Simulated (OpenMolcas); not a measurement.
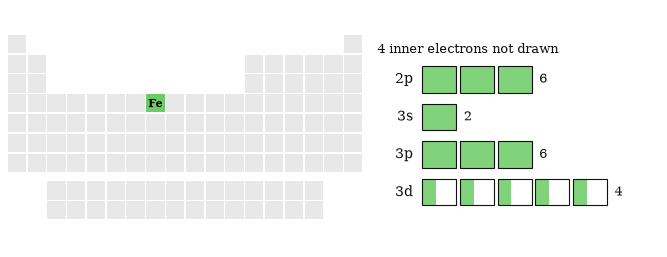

Left, the place of iron in the periodic table; right, the outer shells of the leading configuration of the lowest level: a box for each of the 2l + 1 orbitals, shaded by the share of the shell that is filled, with the electron count at the right.

# Fe⁴⁺: multiconfigurational calculation (part 1 of 2)

- system: Fe⁴⁺, among 6 point charges of −2 e at 1.89 Å, octahedron (Oh), whose field is part of the energies.
- method: state-averaged CASSCF, active space 4 electrons in the shell 3d, basis ANO-RCC-VDZP, DKH2 scalar Hamiltonian, spin-orbit coupling by RASSI with atomic mean-field integrals (OpenMolcas)

Input file:
```
&GATEWAY
Coord
1

Fe 0.0 0.0 0.0
Basis=ANO-RCC-VDZP
Group=XYZ
NoMove
AngMom=0.0 0.0 0.0
AMFI
XField
3 Angstrom 0
1.890000 0.000000 0.000000 -2.000000
0.000000 1.890000 0.000000 -2.000000
0.000000 0.000000 1.890000 -2.000000
&SEWARD
&RASSCF
FileOrb=start.orb
Symmetry=1
Spin=5
nActEl=4 0 0
Inactive=3 6
Ras2=5 0
CIRoot=5 5 1
SDav=5
CIMx=300
Iter=120 100
PrWF=0.3
OrbListing=Nothing
MaxOrb=0
>>> COPY $Project.JobIph JOB001
&RASSCF
FileOrb=start.orb
Symmetry=1
Spin=3
nActEl=4 0 0
Inactive=3 6
Ras2=5 0
CIRoot=45 45 1
SDav=45
CIMx=300
Iter=120 100
PrWF=0.3
OrbListing=Nothing
MaxOrb=0
>>> COPY $Project.JobIph JOB002
&RASSCF
FileOrb=start.orb
Symmetry=1
Spin=1
nActEl=4 0 0
Inactive=3 6
Ras2=5 0
CIRoot=50 50 1
SDav=50
CIMx=300
Iter=120 100
PrWF=0.3
OrbListing=Nothing
MaxOrb=0
>>> COPY $Project.JobIph JOB003
&RASSI
NrOfJobIphs=3 5 45 50
1 2 3 4 5
1 2 3 4 5 6 7 8 9 10 11 12 13 14 15 16 17 18 19 20 21 22 23 24 25 26 27
28 29 30 31 32 33 34 35 36 37 38 39 40 41 42 43 44 45
1 2 3 4 5 6 7 8 9 10 11 12 13 14 15 16 17 18 19 20 21 22 23 24 25 26 27
28 29 30 31 32 33 34 35 36 37 38 39 40 41 42 43 44 45 46 47 48 49 50
IphNames
JOB001
JOB002
JOB003
EJob
SpinOrbit
DIPRint=1.0
SOCoupling=1000.0
Subsets=2
Property=9
'ANGMOM' 1 'ANGMOM' 2 'ANGMOM' 3 'MLTPL  1' 1 'MLTPL  1' 2 'MLTPL  1' 3
'AMFI' 1 'AMFI' 2 'AMFI' 3
SOProperty=3
'ANGMOM' 1 'ANGMOM' 2 'ANGMOM' 3
```

The file start.orb holds starting orbitals from an earlier step. A driver script formed the levels outside the program, from RASSI's spin-orbit matrix and the active-space energies, averaged over the components of each term or state.

Hardware: 1 CPU thread, shared host.

Launched with:
```bash
OMP_NUM_THREADS=1 MOLCAS_MEM=1689 MOLCAS_PROJECT=a pymolcas a.inp > a.log  # once for each step of the input, in one work folder
```

Log (extracts):
```
--- SEWARD ---
Basis set label: FE.ANO-RCC...5S4P2D1F.

      Electronic valence basis set:
      ------------------
      Associated Effective Charge  26.000000 au
      Associated Actual Charge     26.000000 au
      Nuclear Model: Point charge

      Shell  nPrim  nBasis  Cartesian Spherical Contaminant
         s      21       5        X
         p      15       4        X
         d      10       2                 X
         f       6       1                 X
                  Relativistic Douglas-Kroll-Hess integrals:
                    - DKH order of Hamiltonian: 2
                    - DKH order of Properties : 0
                  Atomic mean-field integrals
--- RASSCF ---
Wave function specifications:
      -----------------------------

      Number of closed shell electrons          18
      Number of electrons in active shells       4
      Max number of holes in RAS1 space          0
      Max nr of electrons in RAS3 space          0
      Number of inactive orbitals                9
      Number of active orbitals                  5
      Number of secondary orbitals              20
      Spin quantum number                      2.0
      State symmetry                             1
Orbital specifications:
      -----------------------

      Symmetry species                           1   2
                                                ag  au
      Frozen orbitals                            0   0
      Inactive orbitals                          3   6
      Active orbitals                            5   0
      RAS1 orbitals                              0   0
      RAS2 orbitals                              5   0
      RAS3 orbitals                              0   0
      Secondary orbitals                         7  13
      Deleted orbitals                           0   0
      Number of basis functions                 15  19
      Number of CSFs                             5
      Number of root(s) required                 5
      Iter CI   SX   CI       RASSCF       Energy    max ROT     max BLB   max BLB  Level Ln srch  Step   QN
          iter iter root      energy       change     param      element    value   shift minimum  type update
 Nr of preliminary CI iterations:   1
      Total energies have been shifted. Add                -1000.00 au
        1   1    6    0  -280.35727911    0.00E+00  -2.40E-01*   4  10 2 -6.50E-01*  0.00   0.00    SX    NO
        2   1    5    0  -280.92173976   -5.64E-01*  2.40E-02    6  12 2  2.39E-01*  0.19   0.00    SX    NO
        3   1    5    0  -280.93880975   -1.71E-02*  1.74E-02    6  12 2 -2.57E-02*  0.11   0.00    SX    NO
        4   1    4    0  -280.94006869   -1.26E-03* -5.72E-03    5  11 2  1.77E-02*  0.14   0.00    SX    NO
        5   1    4    0  -280.94025255   -1.84E-04* -1.68E-03    6  12 2 -6.00E-03*  0.13   0.72    QN   YES
        6   1    3    0  -280.94028416   -3.16E-05*  1.88E-05    3  12 2  4.20E-05   0.13   1.00    QN   YES
        7   1    3    0  -280.94028416   -3.43E-09   1.55E-06    6  12 2  7.39E-06   0.13   1.10    QN   YES
      Convergence after  7 iterations
        8   1    3    0  -280.94028416   -4.09E-11   1.55E-06    6   9 2 -1.71E-07   0.13   1.10    QN   YES
      Natural orbitals and occupation numbers for root  1
      sym 1:   1.000000   1.000000   0.000000   1.000000   1.000000
      Natural orbitals and occupation numbers for root  2
      sym 1:   1.000000   1.000000   0.000000   1.000000   1.000000
      Natural orbitals and occupation numbers for root  3
      sym 1:   1.000000   1.000000   1.000000   0.000000   1.000000
::    RASSCF root number  1 Total energy:  -1280.94786824
::    RASSCF root number  2 Total energy:  -1280.94786824
::    RASSCF root number  3 Total energy:  -1280.93522811
::    RASSCF root number  4 Total energy:  -1280.93522811
::    RASSCF root number  5 Total energy:  -1280.93522811
--- RASSCF ---
Wave function specifications:
      -----------------------------

      Number of closed shell electrons          18
      Number of electrons in active shells       4
      Max number of holes in RAS1 space          0
      Max nr of electrons in RAS3 space          0
      Number of inactive orbitals                9
      Number of active orbitals                  5
      Number of secondary orbitals              20
      Spin quantum number                      1.0
      State symmetry                             1
Orbital specifications:
      -----------------------

      Symmetry species                           1   2
                                                ag  au
      Frozen orbitals                            0   0
      Inactive orbitals                          3   6
      Active orbitals                            5   0
      RAS1 orbitals                              0   0
      RAS2 orbitals                              5   0
      RAS3 orbitals                              0   0
      Secondary orbitals                         7  13
      Deleted orbitals                           0   0
      Number of basis functions                 15  19
      Number of CSFs                            45
      Number of root(s) required                45
      Iter CI   SX   CI       RASSCF       Energy    max ROT     max BLB   max BLB  Level Ln srch  Step   QN
          iter iter root      energy       change     param      element    value   shift minimum  type update
 Nr of preliminary CI iterations:   1
      Total energies have been shifted. Add                -1000.00 au
        1   1    3    0  -280.75322094    0.00E+00   1.42E-02    4  11 1 -1.72E-02*  0.12   0.00    SX    NO
        2   1    4    0  -280.75410647   -8.86E-04* -3.22E-03    6  10 2 -1.33E-02*  0.11   0.00    SX    NO
        3   1    4    0  -280.75418272   -7.63E-05*  1.55E-03    6  10 2  3.63E-03*  0.11   0.00    SX    NO
        4   1    4    0  -280.75419374   -1.10E-05*  5.70E-04    6  10 2 -1.61E-03*  0.11   0.00    SX    NO
        5   1    4    0  -280.75419541   -1.67E-06*  1.64E-04    6  10 2  6.09E-04*  0.11   0.72    QN   YES
        6   1    2    0  -280.75419571   -3.03E-07* -5.92E-07    6  10 2 -1.47E-06   0.11   1.00    QN   YES
        7   1    2    0  -280.75419571   -5.91E-12   6.86E-08    6  10 2 -2.22E-07   0.11   1.06    QN   YES
      Convergence after  7 iterations
        8   1    2    0  -280.75419571   -6.82E-13   6.86E-08    5  16 2 -4.67E-09   0.11   1.06    QN   YES
      Natural orbitals and occupation numbers for root  1
      sym 1:   1.547917   0.300162   0.998891   0.161451   0.991579
      Natural orbitals and occupation numbers for root  2
      sym 1:   1.553969   0.176124   1.006403   0.280895   0.982608
      Natural orbitals and occupation numbers for root  3
      sym 1:   1.556655   0.189521   1.000082   0.988949   0.264793
::    RASSCF root number  1 Total energy:  -1280.83048791
::    RASSCF root number  2 Total energy:  -1280.83048791
::    RASSCF root number  3 Total energy:  -1280.83048791
::    RASSCF root number  4 Total energy:  -1280.82449411
::    RASSCF root number  5 Total energy:  -1280.82449411
::    RASSCF root number  6 Total energy:  -1280.81819050
::    RASSCF root number  7 Total energy:  -1280.81819050
::    RASSCF root number  8 Total energy:  -1280.81819050
::    RASSCF root number  9 Total energy:  -1280.81767750
::    RASSCF root number 10 Total energy:  -1280.81767750
::    RASSCF root number 11 Total energy:  -1280.81767750
::    RASSCF root number 12 Total energy:  -1280.80645621
::    RASSCF root number 13 Total energy:  -1280.80644202
::    RASSCF root number 14 Total energy:  -1280.80644202
::    RASSCF root number 15 Total energy:  -1280.80644202
::    RASSCF root number 16 Total energy:  -1280.80040191
::    RASSCF root number 17 Total energy:  -1280.80040191
::    RASSCF root number 18 Total energy:  -1280.80040191
::    RASSCF root number 19 Total energy:  -1280.79535242
::    RASSCF root number 20 Total energy:  -1280.78934170
::    RASSCF root number 21 Total energy:  -1280.78934170
::    RASSCF root number 22 Total energy:  -1280.78934170
::    RASSCF root number 23 Total energy:  -1280.78840179
::    RASSCF root number 24 Total energy:  -1280.78840179
::    RASSCF root number 25 Total energy:  -1280.78752575
::    RASSCF root number 26 Total energy:  -1280.78752575
::    RASSCF root number 27 Total energy:  -1280.78752575
::    RASSCF root number 28 Total energy:  -1280.77816062
::    RASSCF root number 29 Total energy:  -1280.77816062
::    RASSCF root number 30 Total energy:  -1280.77816062
--- RASSCF ---
Wave function specifications:
      -----------------------------

      Number of closed shell electrons          18
      Number of electrons in active shells       4
      Max number of holes in RAS1 space          0
      Max nr of electrons in RAS3 space          0
      Number of inactive orbitals                9
      Number of active orbitals                  5
      Number of secondary orbitals              20
      Spin quantum number                      0.0
      State symmetry                             1
Orbital specifications:
      -----------------------

      Symmetry species                           1   2
                                                ag  au
      Frozen orbitals                            0   0
      Inactive orbitals                          3   6
      Active orbitals                            5   0
      RAS1 orbitals                              0   0
      RAS2 orbitals                              5   0
      RAS3 orbitals                              0   0
      Secondary orbitals                         7  13
      Deleted orbitals                           0   0
      Number of basis functions                 15  19
      Number of CSFs                            50
      Number of root(s) required                50
      Iter CI   SX   CI       RASSCF       Energy    max ROT     max BLB   max BLB  Level Ln srch  Step   QN
          iter iter root      energy       change     param      element    value   shift minimum  type update
 Nr of preliminary CI iterations:   1
      Total energies have been shifted. Add                -1000.00 au
        1   1    3    0  -280.66164651    0.00E+00   6.05E-03    4  11 1 -7.35E-03*  0.11   0.00    SX    NO
        2   1    4    0  -280.66187593   -2.29E-04*  1.39E-03    6  10 2 -6.90E-03*  0.10   0.00    SX    NO
        3   1    4    0  -280.66189614   -2.02E-05* -6.70E-04    6  10 2  1.88E-03*  0.10   0.00    SX    NO
        4   1    4    0  -280.66189906   -2.92E-06*  2.48E-04    6  10 2 -8.42E-04*  0.10   0.00    SX    NO
        5   1    4    0  -280.66189951   -4.47E-07* -7.14E-05    6  10 2  3.19E-04*  0.10   0.72    QN   YES
        6   1    2    0  -280.66189959   -8.19E-08* -2.30E-07    6  10 2 -9.68E-07   0.10   1.00    QN   YES
        7   1    2    0  -280.66189959    2.27E-12  -2.26E-08    6  10 2 -1.29E-07   0.10   0.10    QN   YES
      Convergence after  7 iterations
        8   1    2    0  -280.66189959   -1.82E-12  -2.26E-08    6  10 2 -3.86E-08   0.10   0.10    QN   YES
      Natural orbitals and occupation numbers for root  1
      sym 1:   0.265925   1.412608   1.019272   0.334564   0.967631
      Natural orbitals and occupation numbers for root  2
      sym 1:   1.247069   1.298710   0.265925   0.334564   0.853732
      Natural orbitals and occupation numbers for root  3
      sym 1:   1.015644   1.525472   0.086149   0.399405   0.973330
::    RASSCF root number  1 Total energy:  -1280.77013849
::    RASSCF root number  2 Total energy:  -1280.77013849
::    RASSCF root number  3 Total energy:  -1280.77001368
::    RASSCF root number  4 Total energy:  -1280.77001368
::    RASSCF root number  5 Total energy:  -1280.77001368
::    RASSCF root number  6 Total energy:  -1280.76384240
::    RASSCF root number  7 Total energy:  -1280.75994479
::    RASSCF root number  8 Total energy:  -1280.75994479
::    RASSCF root number  9 Total energy:  -1280.75994479
::    RASSCF root number 10 Total energy:  -1280.75917849
::    RASSCF root number 11 Total energy:  -1280.75786286
::    RASSCF root number 12 Total energy:  -1280.75786286
::    RASSCF root number 13 Total energy:  -1280.75786286
::    RASSCF root number 14 Total energy:  -1280.75067284
::    RASSCF root number 15 Total energy:  -1280.75067284
::    RASSCF root number 16 Total energy:  -1280.75067284
::    RASSCF root number 17 Total energy:  -1280.74484418
::    RASSCF root number 18 Total energy:  -1280.74484418
::    RASSCF root number 19 Total energy:  -1280.73522774
::    RASSCF root number 20 Total energy:  -1280.73522774
::    RASSCF root number 21 Total energy:  -1280.73522774
::    RASSCF root number 22 Total energy:  -1280.73293772
::    RASSCF root number 23 Total energy:  -1280.71009278
::    RASSCF root number 24 Total energy:  -1280.71009278
::    RASSCF root number 25 Total energy:  -1280.70925875
::    RASSCF root number 26 Total energy:  -1280.69488224
::    RASSCF root number 27 Total energy:  -1280.69488224
::    RASSCF root number 28 Total energy:  -1280.69488224
::    RASSCF root number 29 Total energy:  -1280.66460072
::    RASSCF root number 30 Total energy:  -1280.66460072
```

(Continued in part 2.) Outcome of the run: converged.

Run time: the OpenMolcas run behind this took 21 s (wall time) on one thread (processor not recorded).
